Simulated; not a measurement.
# Single-point calculation of RuAs2

- system: RuAs2 (Pnnm, 6 atoms in the cell)
- method: DFT, PBE, plane waves, PAW, no spin polarisation

The structure derives from an entry of the Crystallography Open Database. Figures and captions count atoms from 1; the log counts them from 0 in places.

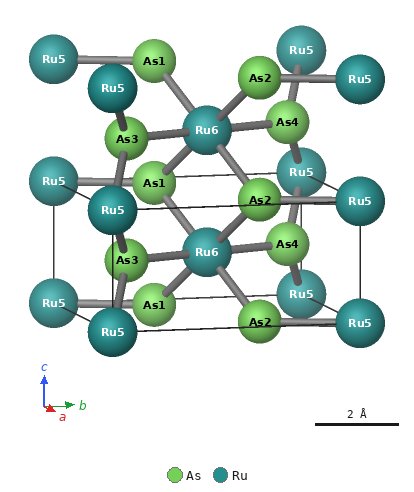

**Figure 1.** The structure as given in the input (ball-and-stick view of the cell of the calculation, repeated 1 × 1 × 2, seen slightly off an axis; atoms are numbered from 1 in the order of the input). An atom can appear more than once, as a periodic image.

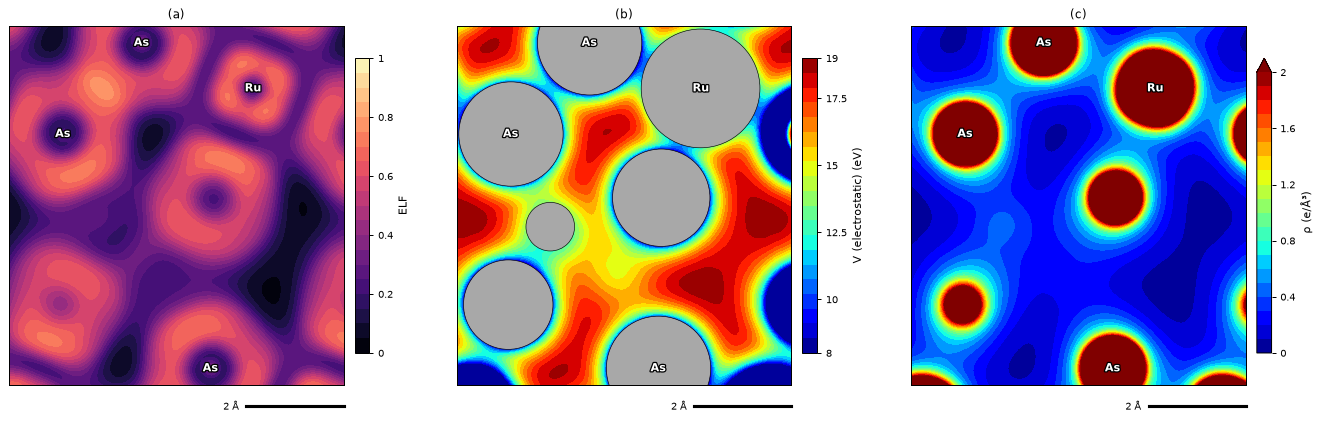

**Figure 2.** (a) electron localisation function; (b) electrostatic potential (local pseudopotential plus Hartree) felt by an electron; (c) valence pseudo-density on the (111) plane of the conventional cell. Grey discs, where drawn, cover atomic cores. The section cuts through As and Ru sites. As–As (2.49 Å): the density is about 0.55 e/Å³ at the midpoint; the ELF peaks at about 0.80 between the atoms (localised, shared-pair bonding). Away from the nuclei the density in this plane falls to 0.06 e/Å³ at its lowest. The strong features right at Ru lie inside the PAW spheres (semicore, d or f shells) and say nothing about bonding. Outside the cores the potential energy rises away from the atoms and is highest about 1.9 Å from the nearest atoms; outside the discs it spans about 11 eV, and its zero is arbitrary. Core electrons are frozen (PAW), so the fields are smoothed inside the atomic spheres.

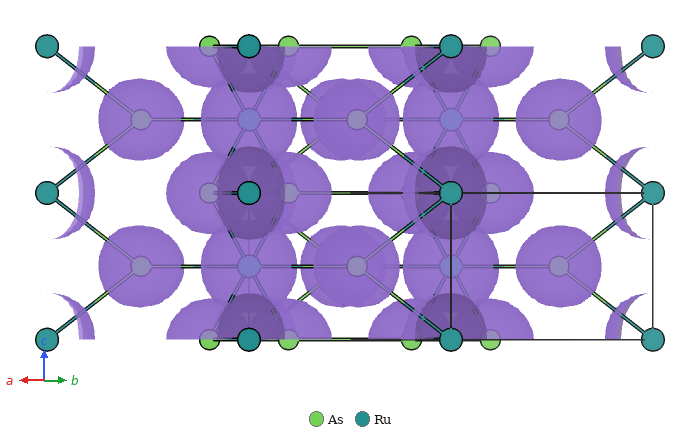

**Figure 3.** Isosurface of the valence electron density at 0.8 e/Å³ (purple), seen along [110]. Sticks mark near contacts. The outline is the cell set on symmetry axes. At this value the density breaks into separate islands; it holds about 75 % of the electrons treated as valence (semicore included). It is pinched off along the As–Ru (2.44 Å) and As–As (2.49 Å) contacts. On the grid the lowest density along these lines, outside the cores, is 0.57 e/Å³ (As–Ru, 2.44 Å) and 0.55 e/Å³ (As–As, 2.49 Å).

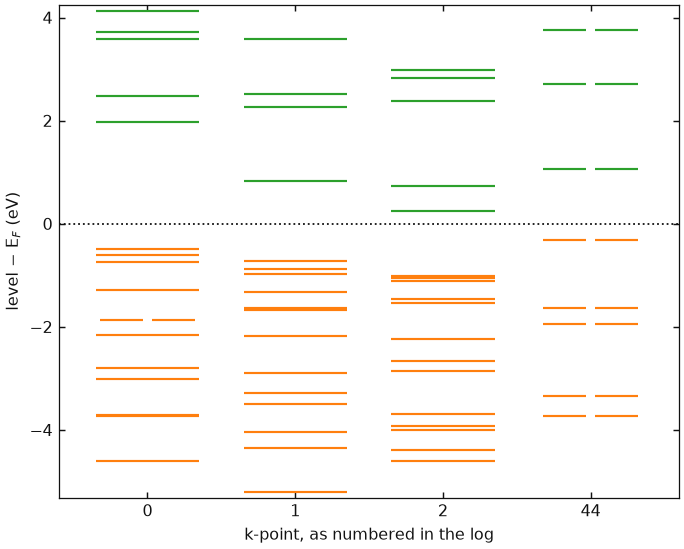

**Figure 4.** Kohn–Sham levels near the Fermi level (dotted) at the few k-points that the log prints; levels within 0.02 eV of each other stand side by side. Among these points the highest filled and lowest empty levels are 0.56 eV apart; the gap on the full mesh, 0.50 eV, has an edge at a point that isn't printed.

The input and output of the run follow.

Input:
```yaml
crystal:
  lattice:
    - [5.436525329903, 0.0, 0.0]
    - [0.0, 6.180345494921, 0.0]
    - [0.0, 0.0, 2.965255112425]
  atoms:
    - { symbol: As, position: [0.1697697665342, 0.3651977766527, 0.0] }
    - { symbol: As, position: [0.8302302334658, 0.6348022233473, 0.0] }
    - { symbol: As, position: [0.6697697665342, 0.1348022233473, 0.5] }
    - { symbol: As, position: [0.3302302334658, 0.8651977766527, 0.5] }
    - { symbol: Ru, position: [2.663282109952e-20, 4.675754104334e-20, 0.0] }
    - { symbol: Ru, position: [0.5, 0.5, 0.5] }
basis:
  ecutwfc: 420
  ecutrho_ratio: 4
  xc_grid: 1
kpoints:
  mp_grid: { grid: [4, 4, 8] }
hamiltonian:
  xc: pbe
scf:
  occupations: { method: gaussian, width: 0.05 }
output:
  forces: true
  stress: true
  write_density: true
  write_potential: true
  elf: true
  volumetric_format: npy
```

Launched with:
```bash
dft run input.yaml --threads 4 --pin off --max-ram 8192MiB --backend cpu --events-out ev --progress --plain --runs-dir out
```

Output:
```
Engine: dft, aarch64-unknown-linux-gnu
Pseudopotentials: kind: paw
Pseudopotential: As, paw, valence charge 15, recommended cutoff 420 eV (normal), As.paw
Pseudopotential: Ru, paw, valence charge 16, recommended cutoff 420 eV (normal), Ru.paw
Functional definition: PBE
  parameter kappa = 0.804
  parameter beta = 0.06672455060314922
  exchange = pbe_x(kappa = kappa, mu = beta*pi^2/3)
  correlation = pbe_c(beta = beta)
Crystal: 6 atoms, lattice volume = 99.631 Å³
Basis set: ecut = 420 eV, 1955 PW (Γ)
Bands: 56, of which v1, the nominal top of the filled ones, is band 46 counted from 1 (45 counted from 0)
Symmetry: 8 space group operations
Space group: Pnnm (ITA 58), of the structure as read, at distance tolerance 4.6e-5 Å
k-points: 45 of 128
Non-local potential: As, projectors of the file, l = 0: 2, l = 1: 2, l = 2: 3, l = 3: 1
Non-local potential: Ru, projectors of the file, l = 0: 3, l = 1: 2, l = 2: 2, l = 3: 1
PAW form: soft (Blöchl's): semilocal exchange-correlation on the pseudo side does not see the compensation charge
PAW one-centre angular grid: As, 590 points (default); XC on 64 Gauss nodes
PAW one-centre angular grid: Ru, 590 points (default); XC on 64 Gauss nodes
Initial density: superposition of atomic densities (neutral atoms: chi_scale 0, normalization atom), corrected by the library's trained network
Initial wavefunctions: pseudopotential atomic-orbital guess
Functional: x = pbe(κ = 0.804, μ = 0.2195149727645171), c = pbe(β = 0.06672455060314922)
SCF iter   1: F=—  HF=-31184.164760 eV  |F-HF|=—  |Δ(HF+E_count)|=         —  Δρ=3.17e-3  dr2=8.54e-3  ethr=1.77e-3  ⟨swp⟩=5.9  Hψ=8535  notcnv=0
preconditioner: auto → Resta (q_TF=auto, 2.692 Å⁻¹)  ε∞=7.5  [insulator: Δε(μ)=0.491 eV  Ē_g=8.768 eV  σ=0.050 eV  W_gap=1.00  n_scr=38 (ndim 8)  ℏωp=22.3 eV  f_vac=0.000  D(μ)=0.00/eV (n_scr^D=0)  ε∞_Penn≈7.5]
SCF iter   2: F=—  HF=-31184.166682 eV  |F-HF|=—  |Δ(HF+E_count)|=   1.92e-3  Δρ=1.59e-3  dr2=2.27e-3  ethr=9.28e-6  ⟨swp⟩=2.1  Hψ=4263  notcnv=0  defer=45
SCF iter   3: F=—  HF=-31184.166755 eV  |F-HF|=—  |Δ(HF+E_count)|=   7.25e-5  Δρ=2.47e-4  dr2=6.70e-5  ethr=2.47e-6  ⟨swp⟩=2.2  Hψ=3580  notcnv=0  defer=45
SCF iter   4: F=—  HF=-31184.166763 eV  |F-HF|=—  |Δ(HF+E_count)|=   8.49e-6  Δρ=6.83e-5  dr2=5.26e-6  ethr=7.28e-8  ⟨swp⟩=2.0  Hψ=4101  notcnv=0  defer=45
SCF iter   5: F=—  HF=-31184.166764 eV  |F-HF|=—  |Δ(HF+E_count)|=   3.18e-7  Δρ=2.97e-5  dr2=8.12e-7  ethr=5.72e-9  ⟨swp⟩=2.0  Hψ=4123  notcnv=0  defer=45
SCF iter   6: F=-31184.166764 eV  HF=-31184.166764 eV  |F-HF|=3.87e-8  |Δ(HF+E_count)|=   1.67e-7  Δρ=1.06e-5  dr2=9.98e-8  ethr=1.09e-10  ⟨swp⟩=10.1  Hψ=18512  notcnv=0
SCF 1 converged in 6 iterations: F = -31184.166764 eV  dr2 = 9.98e-8
  greatest PAW one-centre occupation: 0.999 electrons in one spin orbital (limit 2), on the As atom at site 1 (counted from 0), in its partial waves of l = 2
SCF converged after 6 iterations
Free energy (F): -31184.166764 eV
Harris-Foulkes:  -31184.166764 eV  (|F-HF|=3.87e-8)
Internal energy: -31184.166764 eV  (E = F + TS)
E sigma→0 (E₀):  -31184.166764 eV
Fermi energy:    15.469790 eV
--- Per-component energies (eV) ---
  E_band       = -966.642666
  E_kinetic    = 1449.247464
  E_local      = -8874.191290  (includes V_loc(G=0)·N_el)
  E_nonlocal   = -1991.249863
  E_hartree    = 4385.879401
  E_xc         = -701.545126
  E_vxc        = -800.638363  (∫ρ·V_xc dr)
  E_paw        = -14266.516214  (= ΣΔE_a)
  E_vpaw       = 478.435602  (= ΣTr[D̂ρ^β])
  E_aug_tail   = -0.000354  (compensation charges beyond the density's cutoff)
  E_ewald      = -11185.790781
  E_smearing   = -0.000000  (= −TS)
  E_closure    = -0.000000  (closes the sum)
  Σ components = -31184.166764   (vs F -31184.166764, Δ=0.00e0)
--- Forces (eV/Å), atoms counted from 1 ---
  atom   1  As     0.00025587    -0.00080778     0.00000000
  atom   2  As    -0.00025587     0.00080778     0.00000000
  atom   3  As     0.00025587     0.00080778     0.00000000
  atom   4  As    -0.00025587    -0.00080778     0.00000000
  atom   5  Ru     0.00000000     0.00000000     0.00000000
  atom   6  Ru     0.00000000     0.00000000     0.00000000
  max |Σ_I F_I| component: 5.42e-20 eV/Å
--- Stress (GPa, compression-positive) ---
        5.268223       0.000000       0.000000
        0.000000       5.262817       0.000000
        0.000000       0.000000       5.275455
  P = ⅓ Tr σ = 5.2688 GPa (52.688 kbar)
--- Band table (eV; the first three rows and the last of 45) ---
  k-point 0: bands = ["-56.8770", "-56.8766", "-27.0224", "-27.0222", "-26.9156", "-26.9146", "-26.7580", "-26.7577", "-20.2114", "-20.2094", "-20.1672", "-20.1627", "-20.1530", "-20.1522", "-20.1370", "-20.1338", "-20.0914", "-20.0887", "-20.0838", "-20.0836", "-20.0751", "-20.0717", "-20.0697", "-20.0696", "-20.0441", "-20.0388", "-20.0166", "-20.0145", "1.3730", "3.2316", "4.8349", "5.2864", "9.1002", "9.9627", "10.8577", "11.7414", "11.7663", "12.4615", "12.6785", "13.3038", "13.5958", "13.5971", "14.1787", "14.7310", "14.8527", "14.9729", "17.4400", "17.9427", "19.0462", "19.1870", "19.5984", "21.5105", "21.6208", "22.0079", "22.2627", "23.9716"]
  k-point 1: bands = ["-56.8744", "-56.8741", "-27.0187", "-27.0186", "-26.9480", "-26.9470", "-26.7549", "-26.7547", "-20.2070", "-20.2051", "-20.1692", "-20.1650", "-20.1473", "-20.1466", "-20.1375", "-20.1347", "-20.0920", "-20.0898", "-20.0862", "-20.0859", "-20.0730", "-20.0717", "-20.0695", "-20.0680", "-20.0434", "-20.0385", "-20.0165", "-20.0147", "1.6173", "3.4364", "4.9925", "5.4132", "9.3598", "10.2571", "11.1144", "11.4247", "11.9621", "12.1817", "12.5690", "13.2962", "13.7966", "13.8246", "14.1388", "14.4840", "14.5842", "14.7364", "16.2987", "17.7339", "17.9889", "19.0545", "19.9563", "20.5778", "20.5998", "21.7312", "22.0917", "24.0709"]
  k-point 2: bands = ["-56.8683", "-56.8680", "-27.0256", "-27.0248", "-27.0100", "-27.0099", "-26.7474", "-26.7472", "-20.1965", "-20.1950", "-20.1737", "-20.1705", "-20.1390", "-20.1372", "-20.1338", "-20.1332", "-20.0931", "-20.0920", "-20.0916", "-20.0912", "-20.0718", "-20.0697", "-20.0676", "-20.0638", "-20.0418", "-20.0380", "-20.0164", "-20.0153", "2.3234", "3.9911", "5.4214", "5.7458", "10.0509", "10.8572", "11.0831", "11.4734", "11.5466", "11.7683", "12.6047", "12.7987", "13.2284", "13.9300", "14.0118", "14.3653", "14.4102", "14.4482", "15.7165", "16.2103", "17.8468", "18.2881", "18.4429", "20.0171", "20.7594", "21.2526", "22.1510", "23.4592"]
  k-point 44: bands = ["-56.8594", "-56.8594", "-27.1336", "-27.1336", "-26.9976", "-26.9976", "-26.7368", "-26.7368", "-20.1828", "-20.1828", "-20.1756", "-20.1756", "-20.1454", "-20.1454", "-20.1154", "-20.1154", "-20.1010", "-20.1010", "-20.0907", "-20.0907", "-20.0721", "-20.0721", "-20.0562", "-20.0562", "-20.0364", "-20.0364", "-20.0184", "-20.0184", "4.3909", "4.3909", "6.5336", "6.5336", "9.5195", "9.5195", "10.1284", "10.1284", "11.7303", "11.7303", "12.1175", "12.1175", "13.5247", "13.5247", "13.8292", "13.8292", "15.1556", "15.1556", "16.5342", "16.5342", "18.1791", "18.1791", "19.2286", "19.2286", "20.3720", "20.3720", "21.9773", "21.9773"]
```

File rho_z.tsv:
```
# z_ang	rho[e/angstrom^3]
# format = dft-planar-average/11
# lattice	5.436525330	0.000000000	0.000000000
# lattice	0.000000000	6.180345495	0.000000000
# lattice	0.000000000	0.000000000	2.965255112
# sites	6
# site	33	0.922957636	2.257048434	0.000000000
# site	33	4.513567694	3.923297061	0.000000000
# site	33	3.641220301	0.833124314	1.482627556
# site	33	1.795305029	5.347221181	1.482627556
# site	44	0.000000000	0.000000000	0.000000000
# site	44	2.718262665	3.090172747	1.482627556
0.000000	1.509797e0
0.148263	1.367581e0
0.296526	1.040495e0
0.444788	7.178284e-1
0.593051	5.131157e-1
0.741314	4.461991e-1
0.889577	5.131157e-1
1.037839	7.178284e-1
1.186102	1.040495e0
1.334365	1.367581e0
1.482628	1.509797e0
1.630890	1.367581e0
1.779153	1.040495e0
1.927416	7.178284e-1
2.075679	5.131157e-1
2.223941	4.461991e-1
2.372204	5.131157e-1
2.520467	7.178284e-1
2.668730	1.040495e0
2.816992	1.367581e0
```

File v_z.tsv:
```
# z_ang	v_es[eV]	v_tot[eV]
# format = dft-planar-average/11
# xc	pbe
# density_cutoff_ev	1680
# datasets	As=:simpson_from_first_knot:soft	Ru=:simpson_from_first_knot:soft
# lattice	5.436525330	0.000000000	0.000000000
# lattice	0.000000000	6.180345495	0.000000000
# lattice	0.000000000	0.000000000	2.965255112
# sites	6
# site	33	0.922957636	2.257048434	0.000000000
# site	33	4.513567694	3.923297061	0.000000000
# site	33	3.641220301	0.833124314	1.482627556
# site	33	1.795305029	5.347221181	1.482627556
# site	44	0.000000000	0.000000000	0.000000000
# site	44	2.718262665	3.090172747	1.482627556
0.000000	9.315360e0	-2.613845e0
0.148263	9.342499e0	-2.528215e0
0.296526	9.437574e0	-2.312477e0
0.444788	9.609368e0	-1.998043e0
0.593051	9.737352e0	-1.746844e0
0.741314	9.762307e0	-1.679144e0
0.889577	9.737352e0	-1.746844e0
1.037839	9.609368e0	-1.998043e0
1.186102	9.437574e0	-2.312477e0
1.334365	9.342499e0	-2.528215e0
1.482628	9.315360e0	-2.613845e0
1.630890	9.342499e0	-2.528215e0
1.779153	9.437574e0	-2.312477e0
1.927416	9.609368e0	-1.998043e0
2.075679	9.737352e0	-1.746844e0
2.223941	9.762307e0	-1.679144e0
2.372204	9.737352e0	-1.746844e0
2.520467	9.609368e0	-1.998043e0
2.668730	9.437574e0	-2.312477e0
2.816992	9.342499e0	-2.528215e0
```

Key numbers:

- outcome: converged
- space group (tolerance 0.01 Å): Pnnm (58)
- electrons treated: 92
- free energy: −31184.1668 eV
- Fermi energy: 15.470 eV
- gap on the k-point mesh: 0.50 eV
- pressure: 5.27 GPa
- largest force (length of the vector): 0.001 eV/Å
- hardware: 4 threads of Arm Neoverse V1, 24 GiB of memory available, shared host
- wall time: 4.9 s (CPU time 19 s)
- peak memory: 0.54 GiB

Notes:

Settings chosen away from the usual ones: basis.xc_grid = 1. The cell is under a pressure of 5.3 GPa at this level, so it is not at its equilibrium volume.
